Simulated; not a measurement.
# TiOF₂: single points with varied inputs

Aim: run TiOF₂ under a spread of inputs, and see what each costs and gives.

Computed with an electronic-structure code, Gaussian basis. Level: the settings change from run to run.

## 1. The molecule

The geometry comes from an earlier relaxation with PBE0-D4 in a triple-zeta def2 set; it is a stationary point.

SMILES `[O]=[Ti]([F])[F]`, 4 atoms, charge 0, spin multiplicity 1.

Atoms are counted from 1 here; the program's logs count them from 0.

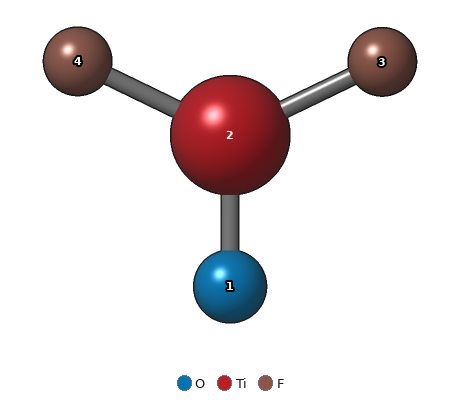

The geometry (oxygen blue, titanium red, fluorine brown); atoms are numbered from 1 in the order of the file.

As a file:

```tsv
atom	x (Å)	y (Å)	z (Å)
O1	0.0457	0.4709	1.5124
Ti2	-0.0577	-0.0344	0.0065
F3	0.8350	-1.5363	-0.3742
F4	-0.8230	1.0999	-1.1448
```

## 2. B2PLYP/def2-mTZVP

This run has multiplicity 3, density fitting with def2-universal-jkfit, high accuracy.

The input, in.yaml:

```yaml
crystal:
  periodic: [false, false, false]
  atoms:
    - {symbol: O, position_ang: [0.045723, 0.470877, 1.512440]}
    - {symbol: Ti, position_ang: [-0.057734, -0.034398, 0.006513]}
    - {symbol: F, position_ang: [0.835050, -1.536346, -0.374152]}
    - {symbol: F, position_ang: [-0.823039, 1.099877, -1.144801]}
basis:
  gaussian: {orbitals: def2-mTZVP, fitting: {mean_field: def2-universal-jkfit}}
magnetization: {spin_polarized: true, initial_magnetization: 2}
hamiltonian: {xc: {name: B2PLYP}}
accuracy: high
output: {forces: true}
```

The run is started by

```sh
dft run in.yaml --threads 4 --pin off --events-out ev --progress --plain --max-ram 10444MiB
```

Output:

```text
Functional definition: B2PLYP
  name "B2PLYP"
  cite "Grimme, J. Chem. Phys. 124, 034108 (2006) doi:10.1063/1.2148954"
  cite "Becke, Phys. Rev. A 38, 3098 (1988) doi:10.1103/PhysRevA.38.3098"
  cite "Lee, Yang & Parr, Phys. Rev. B 37, 785 (1988) doi:10.1103/PhysRevB.37.785"
  parameter a = 0.53
  parameter c = 0.27
  exchange = (1 - a)*b88_x + a*exact_x
  correlation = (1 - c)*lyp_c + c*(mp2_os + mp2_ss)
495 factors; integrals over basis functions are off by at most 1.6e0 eV
mean field evaluation 1: about -30574.2198 eV, gradient 4.5e1 eV
mean field evaluation 2: about -30574.2219 eV, gradient 4.5e1 eV
mean field evaluation 4: about -30581.3251 eV, gradient 9.0e0 eV
mean field evaluation 8: about -30581.7978 eV, gradient 1.4e-1 eV
mean field evaluation 16: about -30581.7982 eV, gradient 1.6e-2 eV
mean field evaluation 32: about -30581.9656 eV, gradient 2.1e-8 eV
mean field -30581.96556919 eV, -1123.8665054669 hartree, gradient 2.1e-8 eV, S^2 2.004336; 6 other end points of the search recorded, 0 dependent functions left out
8 core orbitals not correlated: weight in the atoms' cores, before any rotation towards them, 1.000 or more for the frozen orbitals, at most 0.000 for the correlated occupied ones
reference -30581.96559430 eV, -1123.8665063898 hartree; 17, 15 occupied and 70, 72 virtual orbitals, 495 factors
second order -28.57096056 eV of doubles, -0.00000000 eV of singles
the calculation of the forces begins
Total energy: -30589.67975365 eV, -1124.1499965171 hartree
Atom 0 at     0.045723     0.470877     1.512440 Å, force     0.713626     3.592713    10.755017 eV/Å
Atom 1 at    -0.057734    -0.034398     0.006513 Å, force    -0.680316    -3.514401   -10.558191 eV/Å
Atom 2 at     0.835050    -1.536346    -0.374152 Å, force     0.210611    -0.400489     0.007244 eV/Å
Atom 3 at    -0.823039     1.099877    -1.144801 Å, force    -0.243921     0.322177    -0.204070 eV/Å
Dipole moment:    -0.061894     0.031262     0.240031 e Å
```

Run time: 22 s. Hardware: 4 threads of Intel Xeon Platinum 8259CL at 2.50GHz, shared host.

Largest force 11.362 eV/Å, dipole 1.20 D, ⟨S²⟩ 2.004.

## 3. PBE0-DH/def2-SVPD

Options: coordinates scaled by 0.96, high accuracy.

The input, in.yaml:

```yaml
crystal:
  periodic: [false, false, false]
  atoms:
    - {symbol: O, position_ang: [0.043894, 0.452042, 1.451942]}
    - {symbol: Ti, position_ang: [-0.055425, -0.033022, 0.006252]}
    - {symbol: F, position_ang: [0.801648, -1.474892, -0.359186]}
    - {symbol: F, position_ang: [-0.790118, 1.055882, -1.099009]}
basis:
  gaussian: {orbitals: def2-SVPD}
hamiltonian: {xc: {name: PBE0-DH}}
accuracy: high
```

Same command.

Output:

```text
Functional definition: PBE0-DH
  name "PBE0-DH"
  cite "Brémond & Adamo, J. Chem. Phys. 135, 024106 (2011) doi:10.1063/1.3604569"
  cite "Perdew, Burke & Ernzerhof, Phys. Rev. Lett. 77, 3865 (1996) doi:10.1103/PhysRevLett.77.3865"
  parameter a = 1/2
  parameter c = 1/8
  exchange = (1 - a)*pbe_x + a*exact_x
  correlation = (1 - c)*pbe_c + c*(mp2_os + mp2_ss)
2133 factors; integrals over basis functions are off by at most 3.6e-9 eV
mean field evaluation 1: about -30559.6571 eV, gradient 8.6e1 eV
mean field evaluation 2: about -30559.7796 eV, gradient 8.6e1 eV
mean field evaluation 4: about -30571.8099 eV, gradient 3.1e1 eV
mean field evaluation 8: about -30573.2107 eV, gradient 1.2e-1 eV
mean field evaluation 16: about -30573.2409 eV, gradient 5.1e-4 eV
mean field evaluation 32: about -30500.5150 eV, gradient 1.1e2 eV
mean field -30573.24090219 eV, -1123.5458798684 hartree, gradient 9.6e-8 eV, S^2 0.000000; 0 other end points of the search recorded, 0 dependent functions left out
8 core orbitals not correlated: weight in the atoms' cores, before any rotation towards them, 1.000 or more for the frozen orbitals, at most 0.000 for the correlated occupied ones
reference -30573.24090432 eV, -1123.5458799469 hartree; 16, 16 occupied and 79, 79 virtual orbitals, 2133 factors
second order -32.67880852 eV of doubles, -0.00000000 eV of singles
Total energy: -30577.32575539 eV, -1123.6959954547 hartree
```

Wall time 6 s (4 threads of Intel Xeon Platinum 8259CL at 2.50GHz, shared host); peak memory 0.48 GiB.

## 4. CCSD/6-31G

Set apart from the defaults: 1 DIIS vectors.

The input, in.yaml:

```yaml
crystal:
  periodic: [false, false, false]
  atoms:
    - {symbol: O, position_ang: [0.045723, 0.470877, 1.512440]}
    - {symbol: Ti, position_ang: [-0.057734, -0.034398, 0.006513]}
    - {symbol: F, position_ang: [0.835050, -1.536346, -0.374152]}
    - {symbol: F, position_ang: [-0.823039, 1.099877, -1.144801]}
basis:
  gaussian: {orbitals: 6-31G}
hamiltonian: {xc: {name: HF}}
correlation: {method: ccsd, diis_vectors: 1}
```

Same command.

Output:

```text
Functional definition: HF
  name "HF"
  cite "Fock, Z. Phys. 61, 126 (1930) doi:10.1007/BF01340294"
  parent pbe
  exchange = exact_x
  correlation = 0
630 factors; integrals over basis functions are off by at most 3.6e-4 eV
mean field evaluation 1: about -30521.4864 eV, gradient 7.7e1 eV
mean field evaluation 2: about -30521.5823 eV, gradient 7.7e1 eV
mean field evaluation 4: about -30534.8652 eV, gradient 1.7e1 eV
mean field evaluation 8: about -30535.3037 eV, gradient 1.4e0 eV
mean field evaluation 16: about -30535.3141 eV, gradient 2.6e-6 eV
mean field -30535.31410463 eV, -1122.1520957659 hartree, gradient 2.8e-6 eV, S^2 0.000000; 0 other end points of the search recorded, 0 dependent functions left out
8 core orbitals not correlated: weight in the atoms' cores, before any rotation towards them, 1.000 or more for the frozen orbitals, at most 0.000 for the correlated occupied ones
reference -30535.31410463 eV, -1122.1520957659 hartree; 16, 16 occupied and 32, 32 virtual orbitals, 630 factors
second order -18.75379089 eV of doubles, -0.00000000 eV of singles
cycle   1  -15.77398904 eV  change     3.0e0 eV  update   3.1e-1
cycle   2  -17.33912715 eV  change    -1.6e0 eV  update   2.6e-1
cycle   3  -17.49011078 eV  change   -1.5e-1 eV  update   4.3e-2
cycle   4  -17.44521890 eV  change    4.5e-2 eV  update   1.8e-2
cycle   5  -17.49583387 eV  change   -5.1e-2 eV  update   9.7e-3
cycle   6  -17.49919112 eV  change   -3.4e-3 eV  update   5.9e-3
cycle   7  -17.49857198 eV  change    6.2e-4 eV  update   3.8e-3
cycle   8  -17.50751500 eV  change   -8.9e-3 eV  update   2.6e-3
cycle   9  -17.50270850 eV  change    4.8e-3 eV  update   2.4e-3
cycle  10  -17.50619213 eV  change   -3.5e-3 eV  update   1.6e-3
cycle  11  -17.50389238 eV  change    2.3e-3 eV  update   1.3e-3
cycle  12  -17.50707161 eV  change   -3.2e-3 eV  update   9.8e-4
cycle  13  -17.50516283 eV  change    1.9e-3 eV  update   8.8e-4
cycle  14  -17.50642830 eV  change   -1.3e-3 eV  update   6.3e-4
cycle  15  -17.50509980 eV  change    1.3e-3 eV  update   5.4e-4
cycle  16  -17.50645969 eV  change   -1.4e-3 eV  update   4.1e-4
cycle  17  -17.50575223 eV  change    7.1e-4 eV  update   3.6e-4
cycle  18  -17.50625601 eV  change   -5.0e-4 eV  update   2.6e-4
cycle  19  -17.50559020 eV  change    6.7e-4 eV  update   2.2e-4
cycle  20  -17.50618063 eV  change   -5.9e-4 eV  update   1.7e-4
cycle  21  -17.50592903 eV  change    2.5e-4 eV  update   1.4e-4
cycle  22  -17.50613151 eV  change   -2.0e-4 eV  update   1.1e-4
cycle  23  -17.50581999 eV  change    3.1e-4 eV  update   9.0e-5
cycle  24  -17.50606996 eV  change   -2.5e-4 eV  update   6.9e-5
cycle  25  -17.50598449 eV  change    8.5e-5 eV  update   5.6e-5
cycle  26  -17.50606369 eV  change   -7.9e-5 eV  update   4.2e-5
cycle  27  -17.50592758 eV  change    1.4e-4 eV  update   3.5e-5
cycle  28  -17.50602877 eV  change   -1.0e-4 eV  update   2.7e-5
cycle  29  -17.50600149 eV  change    2.7e-5 eV  update   2.1e-5
Total energy: -30552.82010612 eV, -1122.7954294545 hartree
```

It took 1.4 s on 4 threads of Intel Xeon Platinum 8259CL at 2.50GHz, shared host.

T1 0.026.

## 5. revPBE/def2-TZVP

This run has unrestricted orbitals, atoms shaken by 0.15 Å, D4 dispersion.

The input, in.yaml:

```yaml
crystal:
  periodic: [false, false, false]
  atoms:
    - {symbol: O, position_ang: [0.016048, 0.474253, 1.393684]}
    - {symbol: Ti, position_ang: [0.175962, -0.075778, 0.140359]}
    - {symbol: F, position_ang: [0.932986, -1.561453, -0.141721]}
    - {symbol: F, position_ang: [-0.820302, 0.973538, -1.075126]}
basis:
  gaussian: {orbitals: def2-TZVP}
magnetization: {spin_polarized: true, initial_magnetization: 0}
hamiltonian: {xc: {name: revPBE}, dispersion: d4}
```

Launched as before.

Output:

```text
Functional definition: revPBE
  name "revPBE"
  cite "Zhang & Yang, Phys. Rev. Lett. 80, 890 (1998) doi:10.1103/PhysRevLett.80.890"
  cite "Perdew, Burke & Ernzerhof, Phys. Rev. Lett. 77, 3865 (1996) doi:10.1103/PhysRevLett.77.3865"
  parameter kappa = 1.245
  parameter beta = 0.06672455060314922
  exchange = pbe_x(kappa = kappa, mu = beta*pi^2/3)
  correlation = pbe_c(beta = beta)
876 factors; their error is unknown
mean field evaluation 1: about -30587.4827 eV, gradient 5.9e1 eV
mean field evaluation 2: about -30441.0624 eV, gradient 2.3e2 eV
mean field evaluation 4: about -30596.1088 eV, gradient 1.8e1 eV
mean field evaluation 8: about -30597.0590 eV, gradient 4.4e-1 eV
mean field evaluation 16: about -30597.0541 eV, gradient 5.1e-5 eV
mean field -30597.05407135 eV, -1124.4209976940 hartree, gradient 5.1e-5 eV, S^2 0.000000; 0 other end points of the search recorded, 0 dependent functions left out
reference -30597.05413990 eV, -1124.4210002131 hartree; 24, 24 occupied and 114, 114 virtual orbitals, 876 factors
Total energy: -30597.25231070 eV, -1124.4282828558 hartree
```

Wall time 1.4 s (4 threads of Intel Xeon Platinum 8259CL at 2.50GHz, shared host).

⟨S²⟩ 0.000.

## 6. RPBE/def2-SVP

This run has atoms shaken by 0.15 Å, D3(BJ) with three-body dispersion, the search for lower states set to full.

The input, in.yaml:

```yaml
crystal:
  periodic: [false, false, false]
  atoms:
    - {symbol: O, position_ang: [0.425261, 0.422596, 1.302292]}
    - {symbol: Ti, position_ang: [-0.110713, 0.335008, -0.077602]}
    - {symbol: F, position_ang: [0.679953, -1.389840, -0.434936]}
    - {symbol: F, position_ang: [-0.498001, 1.236027, -1.160778]}
basis:
  gaussian: {orbitals: def2-SVP}
hamiltonian: {xc: {name: RPBE}, dispersion: d3bjatm}
scf: {lower_state_search: full}
output: {forces: true}
```

The command is unchanged.

Output:

```text
Functional definition: RPBE
  name "RPBE"
  cite "Hammer, Hansen & Nørskov, Phys. Rev. B 59, 7413 (1999) doi:10.1103/PhysRevB.59.7413"
  cite "Perdew, Burke & Ernzerhof, Phys. Rev. Lett. 77, 3865 (1996) doi:10.1103/PhysRevLett.77.3865"
  parameter kappa = 0.804
  parameter beta = 0.06672455060314922
  exchange = rpbe_x(kappa = kappa, mu = beta*pi^2/3)
  correlation = pbe_c(beta = beta)
819 factors; their error is unknown
mean field evaluation 1: about -30573.8139 eV, gradient 8.4e1 eV
mean field evaluation 2: about -30173.4884 eV, gradient 4.4e2 eV
mean field evaluation 4: about -30572.0951 eV, gradient 8.7e1 eV
mean field evaluation 8: about -30585.2663 eV, gradient 4.9e0 eV
mean field evaluation 16: about -30516.4363 eV, gradient 1.3e2 eV
mean field evaluation 32: about -30454.6191 eV, gradient 1.9e2 eV
mean field evaluation 64: about -30584.5674 eV, gradient 2.1e1 eV
mean field evaluation 96: about -30585.4605 eV, gradient 2.1e-4 eV
mean field -30585.46049800 eV, -1123.9949417318 hartree, gradient 2.6e-5 eV, S^2 0.000000; 5 other end points of the search recorded, 0 dependent functions left out
the calculation of the forces begins
reference -30585.46059081 eV, -1123.9949451424 hartree; 24, 24 occupied and 49, 49 virtual orbitals, 819 factors
Total energy: -30585.91256674 eV, -1124.0115549516 hartree
Atom 0 at     0.425261     0.422596     1.302292 Å, force     3.643692     3.804793    10.592886 eV/Å
Atom 1 at    -0.110713     0.335008    -0.077602 Å, force     3.317123   -22.045506     6.591462 eV/Å
Atom 2 at     0.679953    -1.389840    -0.434936 Å, force    -1.104851     1.675489    -0.481388 eV/Å
Atom 3 at    -0.498001     1.236027    -1.160778 Å, force    -5.855964    16.565225   -16.702960 eV/Å
Dipole moment:    -0.610895     0.446611    -0.282684 e Å
```

Wall time 2.1 s (4 threads of Intel Xeon Platinum 8259CL at 2.50GHz, shared host).

Largest force 24.242 eV/Å, dipole 3.88 D.

(Part 1 of 2 ends here.)
